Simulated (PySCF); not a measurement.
# B3LYP/def2-SVP run of C2H4NS− (SMILES [H]/N=C\C[S-])

Aim: the vertical singlet–triplet gap of C2H4NS− at B3LYP/def2-SVP, from 2 runs. The job is set up through a Python script.

The calculation is run with PySCF 2.14.0.

### 1 Starting point

The species is C2H4NS− (8 atoms), meant as a singlet with charge -1. SMILES: `[H]/N=C\C[S-]`. Geometry: relaxed at GFN2-xTB. This is one conformer, not always the lowest.

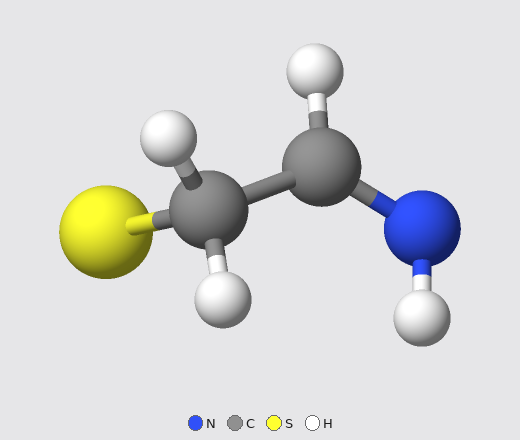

The structure, seen from a chosen angle (nitrogen blue, carbon grey, sulfur yellow, hydrogen white).

### 2 The energy at B3LYP/def2-SVP

run.py

```python
from pyscf import gto, dft

mol = gto.M(
    atom='''
N   -0.126350   1.637600  -0.346900
C   -0.042310   0.600290   0.393890
C    0.256120  -0.789980   0.012520
S   -1.450650  -1.411140   0.104050
H    0.109680   1.431140  -1.322410
H   -0.296530   0.745830   1.441130
H    0.896890  -1.325360   0.722690
H    0.653160  -0.888380  -1.004960
''',
    basis='def2-svp',
    charge=-1,
    verbose=4,
    max_memory=1860,
)

ks = dft.RKS(mol, xc='b3lyp')
ks.conv_tol = 1e-10
ks.grids.level = 7
ks.kernel()
if not ks.converged:
    ks = ks.newton().run(ks.mo_coeff, ks.mo_occ)

e_final = ks.e_tot
print(f'total energy: {e_final:.8f} hartree')
```

On the command line:

```sh
$ OMP_NUM_THREADS=1 python run.py
```

Log:

```text
PySCF version 2.14.0

[INPUT] num. atoms = 8
[INPUT] num. electrons = 40
[INPUT] charge = -1
[INPUT] spin (= nelec alpha-beta = 2S) = 0
[INPUT] symmetry False subgroup None
[INPUT] Mole.unit = angstrom
[INPUT] Symbol           X                Y                Z      unit          X                Y                Z       unit  Magmom
[INPUT]  1 N     -0.126350000000   1.637600000000  -0.346900000000 AA   -0.238766895839   3.094615501588  -0.655545992612 Bohr   0.0
[INPUT]  2 C     -0.042310000000   0.600290000000   0.393890000000 AA   -0.079954312330   1.134383695315   0.744344223205 Bohr   0.0
[INPUT]  3 C      0.256120000000  -0.789980000000   0.012520000000 AA    0.483996655024  -1.492845843884   0.023659371080 Bohr   0.0
[INPUT]  4 S     -1.450650000000  -1.411140000000   0.104050000000 AA   -2.741331202600  -2.666668123419   0.196626003261 Bohr   0.0
[INPUT]  5 H      0.109680000000   1.431140000000  -1.322410000000 AA    0.207265161342   2.704462645910  -2.498992724386 Bohr   0.0
[INPUT]  6 H     -0.296530000000   0.745830000000   1.441130000000 AA   -0.560360487717   1.409414435484   2.723341009894 Bohr   0.0
[INPUT]  7 H      0.896890000000  -1.325360000000   0.722690000000 AA    1.694876463861  -2.504567416454   1.365686172962 Bohr   0.0
[INPUT]  8 H      0.653160000000  -0.888380000000  -1.004960000000 AA    1.234293515521  -1.678794894541  -1.899099166143 Bohr   0.0

nuclear repulsion = 142.993270623485
number of shells = 38
number of NR pGTOs = 136
number of NR cGTOs = 80
basis = def2-svp
ecp = {}

******** <class 'pyscf.dft.rks.RKS'> ********
method = RKS
initial guess = minao
damping factor = 0
level_shift factor = 0
DIIS = <class 'pyscf.scf.diis.CDIIS'>
diis_start_cycle = 1
diis_space = 8
diis_damp = 0
SCF conv_tol = 1e-10
SCF conv_tol_grad = None
SCF max_cycles = 50
direct_scf = True
direct_scf_tol = 1e-13
XC library pyscf.dft.libxc version 7.0.0
    S. Lehtola, C. Steigemann, M. J.T. Oliveira, and M. A.L. Marques.,  SoftwareX 7, 1–5 (2018)
XC functionals = b3lyp
    P. J. Stephens, F. J. Devlin, C. F. Chabalowski, and M. J. Frisch.,  J. Phys. Chem. 98, 11623 (1994)
radial grids:
    Treutler-Ahlrichs [JCP 102, 346 (1995); DOI:10.1063/1.469408] (M4) radial grids

becke partition: Becke, JCP 88, 2547 (1988); DOI:10.1063/1.454033
pruning grids: <function nwchem_prune>
grids dens level: 7
symmetrized grids: False
atomic radii adjust function: <function treutler_atomic_radii_adjust>
small_rho_cutoff = 0
Set gradient conv threshold to 1e-05
Initial guess from minao.
tot grids = 543928
init E= -531.578371507588
  HOMO = -0.262085461531599  LUMO = -0.0795313971873051  gap/eV = 4.96755
cycle= 1 E= -531.257870587673  delta_E= 0.321  |g|= 0.531  |ddm|= 2.97
  HOMO = 0.128850174319362  LUMO = 0.23844349052714  gap/eV = 2.98219
cycle= 2 E= -531.233610407142  delta_E= 0.0243  |g|= 0.65  |ddm|= 2.06
  HOMO = 0.0483275481058993  LUMO = 0.21761117714503  gap/eV = 4.60644
cycle= 3 E= -531.3375013085  delta_E= -0.104  |g|= 0.146  |ddm|= 1.09
  HOMO = 0.0335963919666971  LUMO = 0.206662270941106  gap/eV = 4.70936
cycle= 4 E= -531.342651400043  delta_E= -0.00515  |g|= 0.0332  |ddm|= 0.173
  HOMO = 0.0365153686510182  LUMO = 0.204907026259395  gap/eV = 4.58217
cycle= 5 E= -531.34286159859  delta_E= -0.00021  |g|= 0.0144  |ddm|= 0.0553
  HOMO = 0.0351821369808403  LUMO = 0.206697503377091  gap/eV = 4.66717
cycle= 6 E= -531.34292232448  delta_E= -6.07e-05  |g|= 0.00319  |ddm|= 0.0249
  HOMO = 0.0353033927686179  LUMO = 0.206456621670856  gap/eV = 4.65732
cycle= 7 E= -531.342925021515  delta_E= -2.7e-06  |g|= 0.000775  |ddm|= 0.00567
  HOMO = 0.0352777612355899  LUMO = 0.206452911732274  gap/eV = 4.65791
cycle= 8 E= -531.34292517352  delta_E= -1.52e-07  |g|= 0.000255  |ddm|= 0.00121
  HOMO = 0.0352904051768346  LUMO = 0.206465307047402  gap/eV = 4.65791
cycle= 9 E= -531.342925189875  delta_E= -1.64e-08  |g|= 4.77e-05  |ddm|= 0.000366
  HOMO = 0.0352935291878675  LUMO = 0.206461477975581  gap/eV = 4.65772
cycle= 10 E= -531.342925190591  delta_E= -7.16e-10  |g|= 4.59e-06  |ddm|= 0.000111
  HOMO = 0.0352934451403444  LUMO = 0.206461400521914  gap/eV = 4.65772
cycle= 11 E= -531.342925190601  delta_E= -9.66e-12  |g|= 1.4e-06  |ddm|= 1.65e-05
  HOMO = 0.0352935498971911  LUMO = 0.206461430038501  gap/eV = 4.65772
Extra cycle  E= -531.342925190597  delta_E= 3.3e-12  |g|= 1.33e-06  |ddm|= 4.46e-06
converged SCF energy = -531.342925190597
total energy: -531.34292519 hartree
```

It took 30 s on 1 thread of Intel Xeon Platinum 8259CL at 2.50GHz (Skylake/Cascade Lake), shared host; peak memory 0.42 GiB.

### 3 The triplet at the same level

input.py

```python
from pyscf import gto, dft

system = gto.M(
    atom='''
N     -0.126350     1.637600    -0.346900
C     -0.042310     0.600290     0.393890
C      0.256120    -0.789980     0.012520
S     -1.450650    -1.411140     0.104050
H      0.109680     1.431140    -1.322410
H     -0.296530     0.745830     1.441130
H      0.896890    -1.325360     0.722690
H      0.653160    -0.888380    -1.004960
''',
    max_memory=1860,
    spin=2,
    charge=-1,
    verbose=3,
    basis='def2-svp',
)

calc0 = dft.UKS(system, xc='b3lyp')
calc0.conv_tol = 1e-10
calc0.grids.level = 7
calc0.kernel()
if not calc0.converged:
    calc0 = calc0.newton().run(calc0.mo_coeff, calc0.mo_occ)

energy = calc0.e_tot
print(f'total energy: {energy:.8f} hartree')
```

On the command line:

```sh
$ OMP_NUM_THREADS=1 python input.py
```

Log:

```text
WARN: HOMO -0.0795313971873033 >= LUMO -0.2620854615316

WARN: HOMO 0.23658043486349 >= LUMO 0.168998180226052

WARN: HOMO 0.173087277266634 >= LUMO 0.0999359773233985

WARN: HOMO 0.15936434906769 >= LUMO 0.0541816731787823

WARN: HOMO 0.161837347754514 >= LUMO 0.0698138972658771

WARN: HOMO 0.156248856142084 >= LUMO 0.074031515871265

WARN: HOMO 0.154885744949504 >= LUMO 0.0741922721009125

WARN: HOMO 0.153207506420863 >= LUMO 0.0754888481889755

WARN: HOMO 0.152797728739123 >= LUMO 0.0754706046979816

WARN: HOMO 0.152558335724207 >= LUMO 0.0756115735782465

WARN: HOMO 0.152347655203225 >= LUMO 0.0755646754070223

WARN: HOMO 0.152307446153736 >= LUMO 0.075499981162074

WARN: HOMO 0.15236162419822 >= LUMO 0.0754406214137084

WARN: HOMO 0.152290325176933 >= LUMO 0.0754862566693033

WARN: HOMO 0.152342392830591 >= LUMO 0.0754616195458899

WARN: HOMO 0.152338905278095 >= LUMO 0.0754696658313585

WARN: HOMO 0.152341665029282 >= LUMO 0.0754730874063916

WARN: HOMO 0.152342526433351 >= LUMO 0.0754735101236013

WARN: HOMO 0.152342883244195 >= LUMO 0.0754733742598157

WARN: HOMO 0.152343335524044 >= LUMO 0.075473676439374

converged SCF energy = -531.214014257221  <S^2> = 2.0061493  2S+1 = 3.0040967
total energy: -531.21401426 hartree
```

Wall time 80 s (1 thread of Intel Xeon Platinum 8259CL at 2.50GHz (Skylake/Cascade Lake), shared host); peak memory 0.44 GiB.

### 4 Outcome

Level: B3LYP/def2-SVP.

| quantity | value |
| --- | --- |
| singlet: total energy | -531.34293 Eh |
| singlet: HOMO energy | 0.96 eV |
| singlet: LUMO energy | 5.62 eV |
| singlet: HOMO–LUMO gap (to an unbound level, set by the basis) | 4.66 eV |
| triplet: total energy | -531.21401 Eh |
| triplet: HOMO energy (highest over α and β) | 4.15 eV |
| triplet: ⟨S²⟩ | 2.006 |
| vertical energy of the triplet above the singlet | 3.508 eV |

At this shape the triplet lies 3.51 eV (81 kcal/mol) above the singlet. For an anion a state so high probably lies above electron detachment. Mulliken charges (singlet) run from -0.67 on S4 to +0.07 on C3; they depend strongly on the basis. The HOMO (singlet) lies at positive energy, 0.96 eV; only total energies tell whether the electron is bound. Mulliken charges (triplet) run from -0.38 on S4 to +0.06 on C3; they depend strongly on the basis. The HOMO (triplet) lies at positive energy, 4.15 eV; only total energies tell whether the electron is bound.
